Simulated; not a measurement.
# MnN tetraethynylporphyrin (C₂₈H₁₂MnN₅): a spread of methods and bases

How do the results and run time of MnN tetraethynylporphyrin (C₂₈H₁₂MnN₅) respond when the settings are drawn wide?

Computed with an electronic-structure code, Gaussian basis. Level: the settings change from run to run.

### Step 1. The molecule

The geometry comes from an earlier relaxation with r2SCAN-D4/def2-SVP; it is a stationary point, not always the lowest conformer.

46 atoms, charge 0, spin multiplicity 1.

Atoms are counted from 1 here; the program's logs count them from 0.

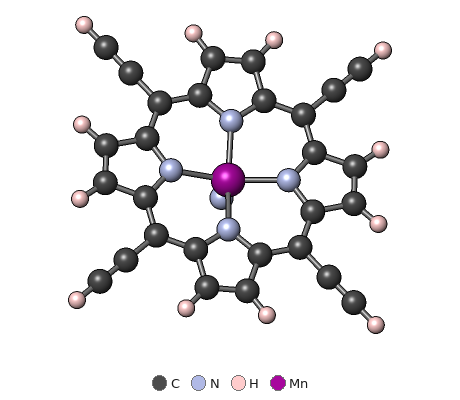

The structure; carbon dark grey, nitrogen light blue, hydrogen pink, manganese purple.

### Step 2. PBE0/cc-pVDZ

Options: charge +1, multiplicity 2, restricted open-shell orbitals, density fitting with def2-universal-jkfit, a grid of angular degree 23, D3(BJ) with three-body dispersion.

File in.yaml:

```yaml
crystal:
  periodic: [false, false, false]
  atoms:
    - {symbol: C, position_ang: [3.363567, 5.071480, -0.037866]}
    - {symbol: C, position_ang: [2.687701, 4.057566, -0.034092]}
    - {symbol: C, position_ang: [1.899823, 2.871051, -0.029379]}
    - {symbol: C, position_ang: [2.560222, 1.631802, -0.033331]}
    - {symbol: C, position_ang: [3.991041, 1.507045, -0.070379]}
    - {symbol: C, position_ang: [4.262411, 0.170455, -0.068893]}
    - {symbol: C, position_ang: [2.993457, -0.502317, -0.031351]}
    - {symbol: N, position_ang: [1.953570, 0.397631, -0.020254]}
    - {symbol: C, position_ang: [2.868460, -1.900994, -0.025536]}
    - {symbol: C, position_ang: [4.056444, -2.686679, -0.023771]}
    - {symbol: C, position_ang: [5.073937, -3.357177, -0.020583]}
    - {symbol: C, position_ang: [1.629604, -2.562050, -0.032786]}
    - {symbol: C, position_ang: [1.504905, -3.992823, -0.073054]}
    - {symbol: C, position_ang: [0.168174, -4.264192, -0.073816]}
    - {symbol: C, position_ang: [-0.504725, -2.995298, -0.033715]}
    - {symbol: N, position_ang: [0.395332, -1.955557, -0.019755]}
    - {symbol: C, position_ang: [-1.903380, -2.869661, -0.027162]}
    - {symbol: C, position_ang: [-2.690175, -4.056901, -0.028567]}
    - {symbol: C, position_ang: [-3.363079, -5.072821, -0.029264]}
    - {symbol: C, position_ang: [-2.563993, -1.630430, -0.030887]}
    - {symbol: C, position_ang: [-3.994891, -1.505559, -0.066872]}
    - {symbol: C, position_ang: [-4.266182, -0.168874, -0.067081]}
    - {symbol: C, position_ang: [-2.997196, 0.503919, -0.031000]}
    - {symbol: N, position_ang: [-1.957412, -0.396190, -0.019223]}
    - {symbol: C, position_ang: [-2.871996, 1.902603, -0.027125]}
    - {symbol: C, position_ang: [-4.059156, 2.689534, -0.031412]}
    - {symbol: C, position_ang: [-5.074137, 3.363817, -0.035464]}
    - {symbol: C, position_ang: [-1.632971, 2.563527, -0.032693]}
    - {symbol: C, position_ang: [-1.508183, 3.994387, -0.071167]}
    - {symbol: C, position_ang: [-0.171442, 4.265777, -0.071720]}
    - {symbol: C, position_ang: [0.501280, 2.996830, -0.033710]}
    - {symbol: N, position_ang: [-0.398828, 1.956988, -0.020228]}
    - {symbol: H, position_ang: [3.960058, 5.965049, -0.039327]}
    - {symbol: H, position_ang: [4.682292, 2.346777, -0.099820]}
    - {symbol: H, position_ang: [5.226532, -0.333051, -0.097206]}
    - {symbol: H, position_ang: [5.971341, -3.947894, -0.016622]}
    - {symbol: H, position_ang: [2.344135, -4.684612, -0.103528]}
    - {symbol: H, position_ang: [-0.334779, -5.228474, -0.104586]}
    - {symbol: H, position_ang: [-3.956373, -5.968552, -0.028888]}
    - {symbol: H, position_ang: [-4.686712, -2.344849, -0.095070]}
    - {symbol: H, position_ang: [-5.230489, 0.334295, -0.095410]}
    - {symbol: H, position_ang: [-5.968956, 3.958433, -0.037282]}
    - {symbol: H, position_ang: [-2.347638, 4.685909, -0.100444]}
    - {symbol: H, position_ang: [0.331324, 5.230227, -0.101778]}
    - {symbol: Mn, position_ang: [-0.001747, 0.000823, 0.371802]}
    - {symbol: N, position_ang: [-0.001467, 0.001326, 1.850894]}
basis:
  gaussian: {orbitals: cc-pVDZ, fitting: {mean_field: def2-universal-jkfit}, final_grid: {core_spheres: 8, valence_spheres: 7, degree: 23}}
total_charge: 1
magnetization: {spin_polarized: false, initial_magnetization: 1}
hamiltonian: {xc: {name: PBE0}, dispersion: d3bjatm}
scf: {omitted_lower_state_checks: [starts]}
```

Run with:

```console
$ dft run in.yaml --threads 2 --pin off --events-out ev --progress --plain --max-ram 22528MiB --backend cuda --devices 0, --max-vram 18GiB
```

The log of the run:

```text
Functional definition: PBE0
  name "PBE0"
  cite "Adamo & Barone, J. Chem. Phys. 110, 6158 (1999) doi:10.1063/1.478522"
  cite "Perdew, Burke & Ernzerhof, Phys. Rev. Lett. 77, 3865 (1996) doi:10.1103/PhysRevLett.77.3865"
  parent pbe
  parameter a = 0.25
  parameter kappa = 0.804
  parameter beta = 0.06672455060314922
  exchange = (1 - a)*pbe_x(kappa = kappa, mu = beta*pi^2/3) + a*exact_x
  correlation = pbe_c(beta = beta)
these checks for a lower state are left out or cut short: starts
2965 factors; integrals over basis functions are off by at most 1.8e-1 eV
mean field evaluation 1: about -67920.1044 eV, gradient 9.3e1 eV
mean field evaluation 2: about -67920.0911 eV, gradient 9.3e1 eV
mean field evaluation 4: about -67762.9653 eV, gradient 3.5e2 eV
mean field evaluation 8: about -67928.3790 eV, gradient 1.1e2 eV
mean field evaluation 16: about -67942.4064 eV, gradient 3.3e-4 eV
mean field -67942.40641114 eV, -2496.8373825923 hartree, gradient 8.7e-6 eV, S^2 0.750000; 0 other end points of the search recorded, 0 dependent functions left out
reference -67942.40649259 eV, -2496.8373855854 hartree; 120, 119 occupied and 445, 446 virtual orbitals, 2965 factors
Total energy: -67944.45391220 eV, -2496.9126268682 hartree
Checks for a lower state left out: starts
```

Run time: 13 s. Hardware: 1 × H100 (card shared with other runs) with 2 threads of AMD EPYC 7R13, shared host; peak host memory 1.2 GiB.

### Step 3. HSE06/cc-pVDZ

This run has charge -1, multiplicity 2, atoms shaken by 0.08 Å, density fitting with def2-universal-jkfit, the search for lower states set to off.

File in.yaml:

```yaml
crystal:
  periodic: [false, false, false]
  atoms:
    - {symbol: C, position_ang: [3.309285, 5.010266, 0.019311]}
    - {symbol: C, position_ang: [2.829109, 4.096547, -0.053399]}
    - {symbol: C, position_ang: [1.770242, 2.846522, -0.108614]}
    - {symbol: C, position_ang: [2.458751, 1.515810, -0.062888]}
    - {symbol: C, position_ang: [4.074762, 1.416219, -0.083801]}
    - {symbol: C, position_ang: [4.270680, -0.002717, -0.068014]}
    - {symbol: C, position_ang: [2.979250, -0.549106, -0.136616]}
    - {symbol: N, position_ang: [1.987090, 0.336734, -0.114558]}
    - {symbol: C, position_ang: [2.971328, -1.812378, -0.008365]}
    - {symbol: C, position_ang: [4.063074, -2.665858, 0.057486]}
    - {symbol: C, position_ang: [5.066465, -3.457997, -0.133929]}
    - {symbol: C, position_ang: [1.548271, -2.561591, -0.066034]}
    - {symbol: C, position_ang: [1.475302, -4.063307, -0.152126]}
    - {symbol: C, position_ang: [0.266464, -4.197333, -0.096714]}
    - {symbol: C, position_ang: [-0.499813, -3.020825, -0.093287]}
    - {symbol: N, position_ang: [0.226036, -2.035369, -0.033862]}
    - {symbol: C, position_ang: [-1.913789, -2.916877, -0.014551]}
    - {symbol: C, position_ang: [-2.590524, -3.937671, 0.046024]}
    - {symbol: C, position_ang: [-3.386600, -4.946779, 0.092789]}
    - {symbol: C, position_ang: [-2.508267, -1.720914, -0.043017]}
    - {symbol: C, position_ang: [-3.946079, -1.537295, -0.046725]}
    - {symbol: C, position_ang: [-4.130379, -0.138059, -0.161863]}
    - {symbol: C, position_ang: [-2.972512, 0.530034, -0.056484]}
    - {symbol: N, position_ang: [-1.863400, -0.340201, 0.067556]}
    - {symbol: C, position_ang: [-2.795876, 1.758786, -0.072120]}
    - {symbol: C, position_ang: [-4.048790, 2.869186, -0.049447]}
    - {symbol: C, position_ang: [-5.146370, 3.356156, -0.113082]}
    - {symbol: C, position_ang: [-1.562576, 2.561790, -0.116830]}
    - {symbol: C, position_ang: [-1.557412, 3.914291, 0.075944]}
    - {symbol: C, position_ang: [-0.136452, 4.154810, -0.034615]}
    - {symbol: C, position_ang: [0.460552, 2.986240, 0.134092]}
    - {symbol: N, position_ang: [-0.359237, 2.002894, -0.001314]}
    - {symbol: H, position_ang: [3.894473, 6.129261, 0.027524]}
    - {symbol: H, position_ang: [4.620172, 2.409211, -0.042422]}
    - {symbol: H, position_ang: [5.390504, -0.325681, -0.136816]}
    - {symbol: H, position_ang: [6.106520, -4.001636, -0.087846]}
    - {symbol: H, position_ang: [2.312943, -4.615551, -0.008991]}
    - {symbol: H, position_ang: [-0.424839, -5.121844, -0.225235]}
    - {symbol: H, position_ang: [-3.929185, -6.023897, 0.022955]}
    - {symbol: H, position_ang: [-4.715368, -2.423979, -0.238137]}
    - {symbol: H, position_ang: [-5.195798, 0.306393, -0.086649]}
    - {symbol: H, position_ang: [-5.934781, 3.902159, 0.108687]}
    - {symbol: H, position_ang: [-2.313278, 4.696061, -0.168711]}
    - {symbol: H, position_ang: [0.281411, 5.261309, -0.274629]}
    - {symbol: Mn, position_ang: [-0.101383, 0.024044, 0.420551]}
    - {symbol: N, position_ang: [0.056801, -0.018200, 1.813161]}
basis:
  gaussian: {orbitals: cc-pVDZ, fitting: {mean_field: def2-universal-jkfit}}
total_charge: -1
magnetization: {spin_polarized: true, initial_magnetization: 1}
hamiltonian: {xc: {name: HSE06}}
scf: {lower_state_search: off}
```

Same command.

The log of the run:

```text
Functional definition: HSE06
  name "HSE06"
  cite "Heyd, Scuseria & Ernzerhof, J. Chem. Phys. 118, 8207 (2003) doi:10.1063/1.1564060"
  cite "Krukau, Vydrov, Izmaylov & Scuseria, J. Chem. Phys. 125, 224106 (2006) doi:10.1063/1.2404663"
  cite "Heyd & Scuseria, J. Chem. Phys. 120, 7274 (2004) doi:10.1063/1.1668634"
  cite "Ernzerhof & Perdew, J. Chem. Phys. 109, 3313 (1998) doi:10.1063/1.476928"
  cite "Perdew, Burke & Ernzerhof, Phys. Rev. Lett. 77, 3865 (1996) doi:10.1103/PhysRevLett.77.3865"
  parent pbe
  parameter a = 0.25
  parameter omega = 0.11/bohr
  # The whole range is PBE's own exchange, as in plane waves. The composition of these papers is wPBEh.
  exchange = pbe_x - a*pbe_x_sr(omega) + a*exact_x_sr(omega)
  correlation = pbe_c
these checks for a lower state are left out or cut short: stability, starts, cluster_reference, orbital_swaps, neighbouring_geometries, increment
2965 factors; integrals over basis functions are off by at most 2.5e-1 eV
2965 factors; integrals over basis functions are off by at most 1.8e-7 eV
mean field evaluation 1: about -67905.6820 eV, gradient 7.5e1 eV
mean field evaluation 2: about -67808.6165 eV, gradient 2.0e2 eV
mean field evaluation 4: about -67902.7905 eV, gradient 1.0e2 eV
mean field evaluation 8: about -67933.1482 eV, gradient 1.7e-1 eV
mean field -67933.14918559 eV, -2496.4971858281 hartree, gradient 2.2e-6 eV, S^2 0.785644; 0 other end points of the search recorded, 0 dependent functions left out
reference -67933.14927694 eV, -2496.4971891853 hartree; 121, 120 occupied and 444, 445 virtual orbitals, 2965 factors
Total energy: -67933.14927694 eV, -2496.4971891853 hartree
Checks for a lower state left out: stability, starts, cluster_reference, orbital_swaps, neighbouring_geometries, increment
```

Wall time 13 s (1 × H100 (card shared with other runs) with 2 threads of AMD EPYC 7R13, shared host); peak host memory 1.1 GiB.

⟨S²⟩ 0.786.

(Part 1 of 2 ends here.)
